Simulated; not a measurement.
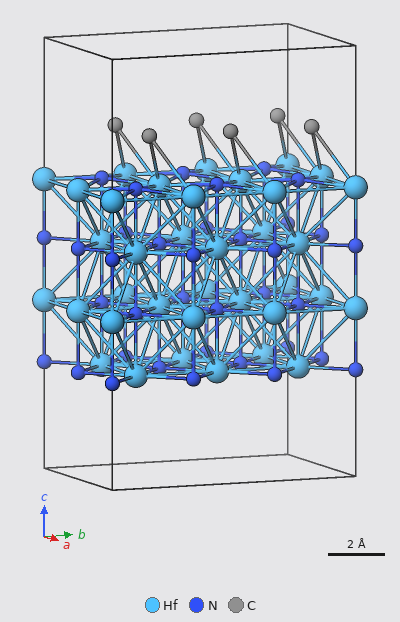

Fig. 1: The structure (ball-and-stick view of the 2 × 3 repeat of the cell, with the vacuum cut short, seen slightly off an axis). An atom can appear more than once, as a periodic image.

**Run report: Hf$_{4}$CN$_{4}$, single-point calculation**

The run: single-point calculation of Hf$_{4}$CN$_{4}$ (slab, 9 atoms in the cell). Method and program: DFT PBEsol, scalar-relativistic, plane waves, PAW, no spin polarisation.

The structure derives from an entry of the Crystallography Open Database. It belongs to a series of runs on one base structure; here: C lifted by +0.70 A from its best place. Figures and captions count atoms from 1; the log counts them from 0 in places.

## Input
```yaml
crystal:
  lattice:
    - [3.1830776023, 0.0, 0.0]
    - [0.0, 3.1830776023, 0.0]
    - [0.0, 0.0, 25.752327273]
  atoms:
    - { symbol: Hf, position: [0.5, 0.5, 0.330067256] }
    - { symbol: "N", position: [0.0, 0.0, 0.330067256] }
    - { symbol: Hf, position: [0.0, 0.0, 0.4174681241] }
    - { symbol: "N", position: [0.5, 0.5, 0.4174681241] }
    - { symbol: Hf, position: [0.5, 0.5, 0.5047187379] }
    - { symbol: "N", position: [0.0, 0.0, 0.505813582] }
    - { symbol: Hf, position: [0.0, 0.0, 0.5887746984] }
    - { symbol: "N", position: [0.5, 0.5, 0.5949915616] }
    - { symbol: C, position: [0.5, 0.6666666667, 0.6690492067] }
basis:
  ecutwfc: 420
kpoints:
  mp_grid: { grid: [9, 9, 1] }
hamiltonian:
  xc: pbesol
scf:
  occupations: { method: gaussian, width: 0.1 }
output:
  forces: true
  stress: true
  eigenvalues: true
  write_density: true
  write_potential: true
  elf: true
  volumetric_format: npy
efield:
  axis: 3
  dipole_correction: true
  ramp_width: 0.04
```

Hardware: 2 threads of Intel Xeon @ 2.90GHz (Ice Lake), 32 GiB of memory available, shared host.

Launched with:
```bash
dft run input.yaml --threads 2 --pin off --max-ram 5120MiB --backend cpu --events-out ev --progress --plain --runs-dir out
```

## What the program printed
```
Engine: dft, x86_64-unknown-linux-gnu
Pseudopotentials: kind: paw
Pseudopotential: Hf, paw, valence charge 26, recommended cutoff 420 eV (normal), Hf.paw
Pseudopotential: N, paw, valence charge 5, recommended cutoff 420 eV (normal), N.paw
Pseudopotential: C, paw, valence charge 4, recommended cutoff 420 eV (normal), C.paw
Functional definition: PBEsol
  exchange = pbesol_x
  correlation = pbesol_c
Crystal: 9 atoms, lattice volume = 260.922 Å³
Basis set: ecut = 420 eV, 5135 PW (Γ), exchange–correlation on 48×48×360 points (8 copies of the dense FFT grid, shifted against one another)
Bands: 77, of which v1, the nominal top of the filled ones, is band 64 counted from 1 (63 counted from 0)
Symmetry: 2 space group operations
Space group: Pm (ITA 6), of the structure as read, at distance tolerance 6.4e-5 Å
k-points: 25 of 81 (time reversal used)
Non-local potential: Hf, projectors of the file, l = 0: 3, l = 1: 2, l = 2: 2, l = 3: 3
Non-local potential: N, projectors of the file, l = 0: 2, l = 1: 2, l = 2: 1
Non-local potential: C, projectors of the file, l = 0: 2, l = 1: 2, l = 2: 1
PAW form: soft (Blöchl's): semilocal exchange-correlation on the pseudo side does not see the compensation charge
PAW frozen core: Hf, regenerated for the run's functional, and the local potential with it (the file was generated under x = pbe(κ = 0.804, μ = 0.2195149727645171), c = pbe(β = 0.06672455060314922))
PAW frozen core: N, regenerated for the run's functional, and the local potential with it (the file was generated under x = pbe(κ = 0.804, μ = 0.2195149727645171), c = pbe(β = 0.06672455060314922))
PAW frozen core: C, regenerated for the run's functional, and the local potential with it (the file was generated under x = pbe(κ = 0.804, μ = 0.2195149727645171), c = pbe(β = 0.06672455060314922))
PAW one-centre angular grid: Hf, 590 points (default); XC on 64 Gauss nodes
PAW one-centre angular grid: N, 110 points (default); XC on 64 Gauss nodes
PAW one-centre angular grid: C, 110 points (default); XC on 64 Gauss nodes
Initial density: superposition of atomic densities (neutral atoms: chi_scale 0, normalization atom), corrected by the library's trained network
Initial wavefunctions: pseudopotential atomic-orbital guess
Functional: x = pbesol(κ = 0.804, μ = 0.12345679012345678), c = pbesol(β = 0.046)
SCF iter   1: F=—  HF=-64159.911107 eV  |F-HF|=—  |Δ(HF+E_count)|=         —  Δρ=1.19e-2  dr2=3.88e0  ethr=1.77e-3  p=-0.199 e·Å  D=-1.38e-1 V/Å  ΔV_dip=3.55 eV  dr2_dipole=2.17e0  V_vac-E_F(+/−)=6.46/2.91 eV  ⟨swp⟩=6.7  Hψ=7857  notcnv=0  defer=10
efield: sawtooth ramp at fractional position 0.9796 (placed from the atoms, in the widest stretch of the axis that holds none; the zero of the levels goes with the place), width 0.0400; the density the first Hamiltonian is built on has a dipole p = -0.199 e·Å; the dipole correction subtracts the counter field D = -1.38e-1 V/Å, which shifts the + side's vacuum level by +3.55 eV against the − side's; the planar-averaged density in the ramp window peaks in size at 2.8e-5 e/Å³
preconditioner: auto → LDOS  [metal: Δε(μ)=0.028 eV  Ē_g=17.061 eV  σ=0.100 eV  W_gap=0.16  n_scr=62 (ndim 8)  ℏωp=25.2 eV  f_vac=0.557  D(μ)=6.07/eV (n_scr^D=36)  β→1.0]
SCF iter   2: F=—  HF=-64159.803931 eV  |F-HF|=—  |Δ(HF+E_count)|=   1.07e-1  Δρ=4.84e-3  dr2=2.75e-1  ethr=1.77e-3  p=-0.167 e·Å  D=-1.16e-1 V/Å  ΔV_dip=2.98 eV  dr2_dipole=1.42e-1  V_vac-E_F(+/−)=5.94/2.96 eV  ⟨swp⟩=2.0  Hψ=2380  notcnv=0  defer=157
SCF iter   3: F=—  HF=-64159.802064 eV  |F-HF|=—  |Δ(HF+E_count)|=   1.87e-3  Δρ=2.20e-3  dr2=7.97e-2  ethr=2.15e-4  p=-0.165 e·Å  D=-1.15e-1 V/Å  ΔV_dip=2.95 eV  dr2_dipole=3.67e-2  V_vac-E_F(+/−)=5.94/2.99 eV  ⟨swp⟩=2.1  Hψ=2514  notcnv=0  defer=157
SCF iter   4: F=—  HF=-64159.799207 eV  |F-HF|=—  |Δ(HF+E_count)|=   2.86e-3  Δρ=3.97e-4  dr2=1.51e-3  ethr=6.22e-5  p=-0.163 e·Å  D=-1.13e-1 V/Å  ΔV_dip=2.90 eV  dr2_dipole=5.34e-4  V_vac-E_F(+/−)=5.87/2.97 eV  ⟨swp⟩=2.2  Hψ=2231  notcnv=0  defer=157
SCF iter   5: F=—  HF=-64159.799640 eV  |F-HF|=—  |Δ(HF+E_count)|=   4.33e-4  Δρ=1.95e-4  dr2=4.96e-4  ethr=1.18e-6  p=-0.164 e·Å  D=-1.13e-1 V/Å  ΔV_dip=2.92 eV  dr2_dipole=1.25e-4  V_vac-E_F(+/−)=5.88/2.95 eV  ⟨swp⟩=2.4  Hψ=3521  notcnv=0  defer=157
SCF iter   6: F=—  HF=-64159.799621 eV  |F-HF|=—  |Δ(HF+E_count)|=   1.87e-5  Δρ=9.06e-5  dr2=5.40e-5  ethr=3.87e-7  p=-0.164 e·Å  D=-1.14e-1 V/Å  ΔV_dip=2.93 eV  dr2_dipole=5.39e-6  V_vac-E_F(+/−)=5.88/2.94 eV  ⟨swp⟩=2.0  Hψ=3149  notcnv=0  defer=157
SCF iter   7: F=—  HF=-64159.799656 eV  |F-HF|=—  |Δ(HF+E_count)|=   3.50e-5  Δρ=5.23e-5  dr2=1.92e-5  ethr=4.22e-8  p=-0.165 e·Å  D=-1.14e-1 V/Å  ΔV_dip=2.94 eV  dr2_dipole=3.09e-7  V_vac-E_F(+/−)=5.88/2.94 eV  ⟨swp⟩=3.2  Hψ=4385  notcnv=0  defer=157
SCF iter   8: F=—  HF=-64159.799654 eV  |F-HF|=—  |Δ(HF+E_count)|=   2.17e-6  Δρ=2.35e-5  dr2=3.34e-6  ethr=1.50e-8  p=-0.165 e·Å  D=-1.14e-1 V/Å  ΔV_dip=2.95 eV  dr2_dipole=3.86e-9  V_vac-E_F(+/−)=5.88/2.93 eV  ⟨swp⟩=2.4  Hψ=3373  notcnv=0  defer=157
SCF iter   9: F=—  HF=-64159.799655 eV  |F-HF|=—  |Δ(HF+E_count)|=   1.15e-6  Δρ=9.29e-6  dr2=6.33e-7  ethr=2.61e-9  p=-0.165 e·Å  D=-1.15e-1 V/Å  ΔV_dip=2.95 eV  dr2_dipole=2.19e-8  V_vac-E_F(+/−)=5.88/2.93 eV  ⟨swp⟩=2.6  Hψ=3524  notcnv=0  defer=157
SCF iter  10: F=—  HF=-64159.799656 eV  |F-HF|=—  |Δ(HF+E_count)|=   4.53e-7  Δρ=5.24e-6  dr2=2.05e-7  ethr=4.95e-10  p=-0.165 e·Å  D=-1.15e-1 V/Å  ΔV_dip=2.95 eV  dr2_dipole=8.60e-9  V_vac-E_F(+/−)=5.88/2.93 eV  ⟨swp⟩=2.8  Hψ=3336  notcnv=0  defer=157
SCF iter  11: F=-64159.799656 eV  HF=-64159.799656 eV  |F-HF|=1.15e-8  |Δ(HF+E_count)|=   1.06e-7  Δρ=2.24e-6  dr2=2.23e-8  ethr=7.81e-11  p=-0.166 e·Å  D=-1.15e-1 V/Å  ΔV_dip=2.96 eV  dr2_dipole=6.33e-9  V_vac-E_F(+/−)=5.88/2.92 eV  ⟨swp⟩=21.5  Hψ=20399  notcnv=0
SCF 1 converged in 11 iterations: F = -64159.799656 eV  dr2 = 2.23e-8
  greatest PAW one-centre occupation: 0.998 electrons in one spin orbital (limit 2), on the Hf atom at site 0 (counted from 0), in its partial waves of l = 3
```

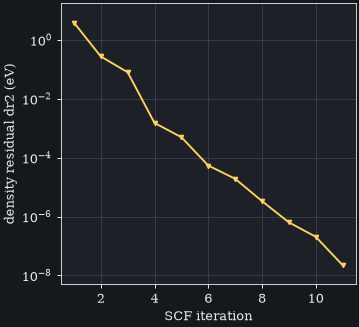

Fig. 2: Convergence of the self-consistent field: density residual dr2 against the SCF iteration. The residual falls at every step.

```
WARN: The output density's exchange-correlation potential varies sharply where the density is thin. Do not read a vacuum level from v_tot or v_xc, or from such a field of the output density. On a cell that repeats whose density bears no net charge and no dipole along the vacuum's axis use v_es (v_loc + v_h of the components); under efield.dipole_correction with no amplitude use v_es + v_field, which holds any external_charges[].barrier, or the levels of the report's work_function block, which leave it out; under a non-zero efield.amplitude the vacuum is tilted and has no level; on a cell that repeats and bears such a dipole with no correction it is tilted too, and efield.dipole_correction with no amplitude gives each side of its ramp a level where efield: is served; in a cell that repeats whose density bears a net charge (total_charge, or a fill off its count) it is curved and has none; of a slab under crystal.periodic whose density bears no net charge use v_es, which has a level on each side, short of where the two are joined; of another it falls or rises all the way out and has none; of a slab beside external_charges read slab_vacuum_level instead, which it has where they leave it neutral. The grid or the basis barely resolves most such structure, and the values can differ between equally converged runs; as a rule a tighter scf.convergence.dr2_threshold does not remove it. Where the density itself ripples (under the LDA too) a higher basis.ecutwfc lessens it. The files hold the spikes' plane waves up to the density's cutoff. Files: v_tot_of_output_density and the like, and their columns of v_z.tsv (output.write_potential); v_xc_of_output_density and the like, and their columns of v_comp_z.tsv (output.write_potential_components). Measured: with its Gaussian average of σ = 0.25 Å subtracted twice, the exchange-correlation potential is over 0.1 eV at 7 of the grid points where the equally averaged density (valence and model cores) is under 1e-3 e/Å³, and 0.112 eV at the most among them, at an averaged density of 2.9e-8 e/Å³. The input density's (outcome.potential() and, of a run that writes arrays, v_tot and v_xc) is over 0.1 eV, so measured, at 16 points of its own thin density, 0.122 eV at the most. See output.write_potential in the manual, Limitations
SCF converged after 11 iterations
Free energy (F): -64159.799656 eV
Harris-Foulkes:  -64159.799656 eV  (|F-HF|=1.15e-8)
Internal energy: -64159.772862 eV  (E = F + TS)
E sigma→0 (E₀):  -64159.786259 eV
Entropy (-TS):   -0.026794 eV (-2.977 meV/atom)
Fermi energy:    5.892729 eV
Dipole field:    D = -0.114885 V/Å  (p = -0.165658 e·Å, saw-weighted, corrected)
Work function:   Φ+ = 5.8812 eV   Φ− = 2.9226 eV
Levels:          The Fermi level and band energies are counted from a zero that moves with the ramp; work functions are not
--- Per-component energies (eV) ---
  E_band       = -1484.379309
  E_kinetic    = 2288.781994
  E_local      = -279620.351015  (includes V_loc(G=0)·N_el)
  E_nonlocal   = -4742.786667
  E_hartree    = 138211.242748
  E_xc         = -1473.743286
  E_vxc        = -1424.065032  (∫ρ·V_xc dr)
  E_paw        = -27809.581134  (= ΣΔE_a)
  E_vpaw       = 5603.855738  (= ΣTr[D̂ρ^β])
  E_aug_tail   = 0.000368  (compensation charges beyond the density's cutoff)
  E_efield     = 0.009516  (sawtooth field / dipole correction)
  E_vefield    = -12.284997  (∫n·V_field dr)
  E_ewald      = 108981.516751
  E_core_change = 5.137862  (= ΣΔE_core)
  E_smearing   = -0.026794  (= −TS)
  E_closure    = 0.000000  (closes the sum)
  Σ components = -64159.799656   (vs F -64159.799656, Δ=0.00e0)
--- Forces (eV/Å), atoms counted from 1 ---
  atom   1  Hf     0.00000000    -0.06987321     1.71636360
  atom   2  N      0.00000000     0.05701200    -0.96153376
  atom   3  Hf     0.00000000    -0.05721009     0.15583732
  atom   4  N      0.00000000    -0.03765232    -0.79033415
  atom   5  Hf     0.00000000     0.13512499    -0.22740520
  atom   6  N      0.00000000    -0.08818056    -0.14729691
  atom   7  Hf     0.00000000     0.12679818     3.60915331
  atom   8  N      0.00000000     0.34065522    -0.13744077
  atom   9  C      0.00000000    -0.40667502    -3.21736116
  max |Σ_I F_I| component: 1.77e-5 eV/Å
--- Stress (GPa, compression-positive) ---
       -3.730636       0.000000       0.000000
        0.000000      -3.199380      -0.237115
        0.000000      -0.237115      -4.971758
  P = ⅓ Tr σ = -3.9673 GPa (-39.673 kbar)
--- Band table (eV; the first three rows and the last of 25) ---
  k-point 0: bands = ["-57.0269", "-56.7174", "-56.6173", "-56.5915", "-26.0411", "-25.8132", "-25.5188", "-25.5108", "-25.4394", "-25.3982", "-25.3979", "-25.1982", "-25.1920", "-25.1737", "-25.1131", "-25.1060", "-11.3480", "-10.6861", "-10.4038", "-9.9737", "-7.0147", "-6.9868", "-6.9841", "-6.9575", "-6.9280", "-6.9010", "-6.8993", "-6.6752", "-6.6743", "-6.6560", "-6.6331", "-6.6061", "-6.6031", "-6.6025", "-6.5720", "-6.5696", "-6.5542", "-6.5536", "-6.5531", "-6.5454", "-6.5178", "-6.5143", "-6.5118", "-6.5114", "-6.5100", "-6.4850", "-6.4787", "-6.4774", "-3.7209", "-0.4051", "-0.0605", "1.3633", "2.0283", "2.0754", "2.0774", "2.2239", "2.2241", "2.2317", "2.7989", "2.8022", "3.0651", "3.1209", "3.1226", "4.2318", "5.1708", "5.7196", "5.9765", "6.0618", "6.8501", "7.1068", "7.8072", "8.0071", "8.0132", "8.0385", "8.3142", "8.6105", "8.6674"]
  k-point 1: bands = ["-57.0244", "-56.7136", "-56.6154", "-56.5898", "-26.0325", "-25.8183", "-25.5917", "-25.5394", "-25.5080", "-25.3841", "-25.3493", "-25.2862", "-25.1853", "-25.1716", "-25.1374", "-25.1048", "-11.1665", "-10.5316", "-10.2660", "-9.8253", "-7.0123", "-6.9845", "-6.9775", "-6.9552", "-6.9291", "-6.9019", "-6.8961", "-6.6712", "-6.6662", "-6.6510", "-6.6300", "-6.6070", "-6.6065", "-6.6018", "-6.5669", "-6.5628", "-6.5518", "-6.5481", "-6.5475", "-6.5425", "-6.5189", "-6.5187", "-6.5110", "-6.5095", "-6.5073", "-6.4862", "-6.4825", "-6.4771", "-3.6643", "-0.5134", "-0.1924", "1.0510", "1.1525", "1.4920", "1.6834", "1.8042", "1.8570", "1.9855", "2.2688", "2.3757", "2.6284", "3.3751", "4.0002", "4.9263", "5.6617", "5.7843", "5.9463", "6.0651", "6.8175", "7.1032", "7.6910", "7.9451", "8.2954", "8.7774", "8.8715", "8.9143", "9.3438"]
  k-point 2: bands = ["-57.0179", "-56.7037", "-56.6108", "-56.5853", "-26.0243", "-25.8563", "-25.7648", "-25.6898", "-25.4805", "-25.4223", "-25.3867", "-25.3461", "-25.2227", "-25.1688", "-25.1489", "-25.1032", "-10.6851", "-10.1342", "-9.9039", "-9.4387", "-7.0058", "-6.9796", "-6.9640", "-6.9488", "-6.9317", "-6.8946", "-6.8820", "-6.6556", "-6.6447", "-6.6376", "-6.6200", "-6.6134", "-6.6096", "-6.5993", "-6.5553", "-6.5462", "-6.5421", "-6.5392", "-6.5314", "-6.5299", "-6.5252", "-6.5207", "-6.5093", "-6.5067", "-6.4923", "-6.4890", "-6.4853", "-6.4764", "-3.5292", "-0.9850", "-0.7862", "0.0241", "0.2486", "0.6807", "0.8255", "0.8611", "0.9555", "1.3795", "1.5283", "1.6958", "1.7986", "4.7429", "5.2494", "5.4665", "5.9319", "6.2438", "6.3909", "6.6469", "7.0427", "7.2648", "7.6867", "8.0988", "8.4770", "9.2776", "9.6718", "9.9798", "9.9874"]
  k-point 24: bands = ["-56.9857", "-56.6629", "-56.5832", "-56.5556", "-25.9593", "-25.9483", "-25.8700", "-25.8598", "-25.8464", "-25.6244", "-25.5809", "-25.4742", "-25.4452", "-25.4402", "-25.3511", "-25.3459", "-10.3533", "-10.3261", "-9.8719", "-9.4332", "-7.0040", "-6.9988", "-6.9769", "-6.9573", "-6.9202", "-6.8773", "-6.8710", "-6.6393", "-6.6351", "-6.6341", "-6.6133", "-6.6075", "-6.5963", "-6.5811", "-6.5618", "-6.5591", "-6.5553", "-6.5251", "-6.5245", "-6.5238", "-6.5227", "-6.5214", "-6.5164", "-6.5122", "-6.5104", "-6.5029", "-6.4746", "-6.4566", "-2.5469", "0.0153", "0.0577", "0.3742", "0.4095", "0.5676", "0.7689", "1.1291", "1.1953", "1.5438", "1.7609", "2.2237", "2.3604", "3.1247", "3.3580", "4.8207", "4.9633", "6.0105", "6.2408", "7.9988", "8.2350", "8.6674", "9.1094", "10.0022", "10.6223", "10.7976", "11.0231", "11.1994", "11.3008"]
```

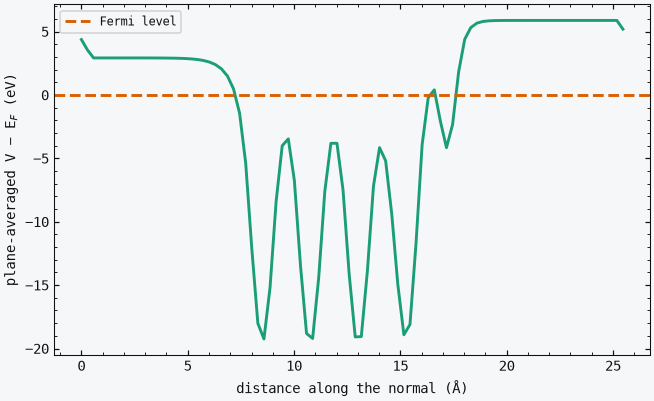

Fig. 3: Plane average of the electrostatic potential energy of an electron across the cell, from the Fermi level. The vacuum level lies 5.88 eV above the Fermi level on the upper side and 2.92 eV on the lower.

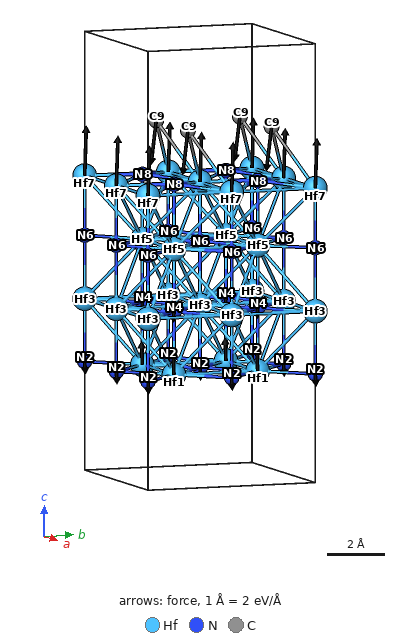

Fig. 4: Forces on the atoms as black arrows (ball-and-stick view of the 2 × 2 repeat of the cell, with the vacuum cut short, seen slightly off an axis; atoms are numbered from 1 in the order of the input); the smallest are left out. The largest act on Hf7 (3.61 eV/Å); C9 (3.24 eV/Å); Hf1 (1.72 eV/Å). The geometry is not a stationary point of this energy.

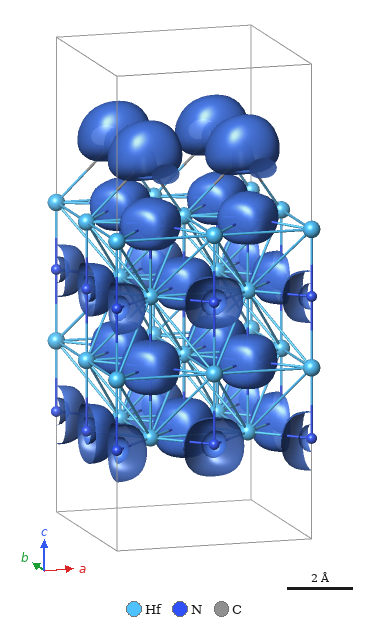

Fig. 5: Isosurface of the ELF at 0.65 (blue), seen slightly off an axis. Only the valence region is drawn (cores and ρ < 0.01 e/Å³ removed). Sticks mark near contacts. Along the contacts the grid gives the following. Hf–N (2.14 Å): the ELF peaks at about 0.80 in the valence shell of N, 0.6 Å from its nucleus, and drops to about 0.20 between the two atoms (a polar contact without a shared pair, in a metal). Hf–C (2.82 Å): the ELF is about 0.15 at the midpoint (a polar contact without a shared pair, in a metal). The fields are those of the smooth PAW valence density.

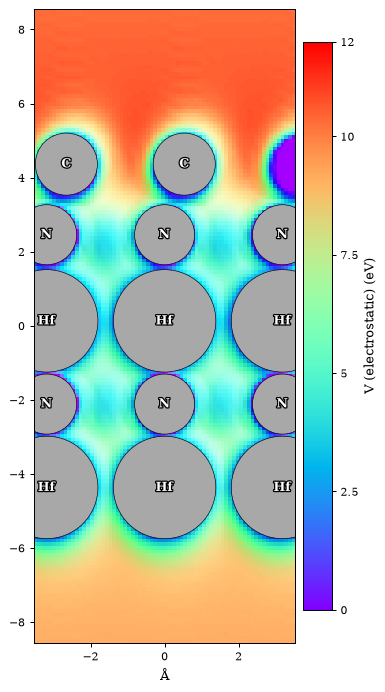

Fig. 6: Electrostatic potential energy of an electron on the (100) plane of the calculation cell, a cut from vacuum to vacuum. Grey discs, where drawn, cover atomic cores. Atoms in the plane: Hf, N and C.

## Results in brief

- outcome: converged
- electrons treated: 128
- free energy: −64159.7997 eV
- work function, top face: 5.88 eV
- work function, bottom face: 2.92 eV
- Fermi energy: 5.893 eV
- gap on the k-point mesh: none (metallic)
- work function (upper face): 5.88 eV
- largest force (length of the vector): 3.611 eV/Å
- wall time: 30 s (CPU time 58 s)
- peak memory: 0.81 GiB

## Notes

The program warns: the exchange-correlation potential is rough where the density is thin. Spin–orbit coupling is left out, which matters for Hf.
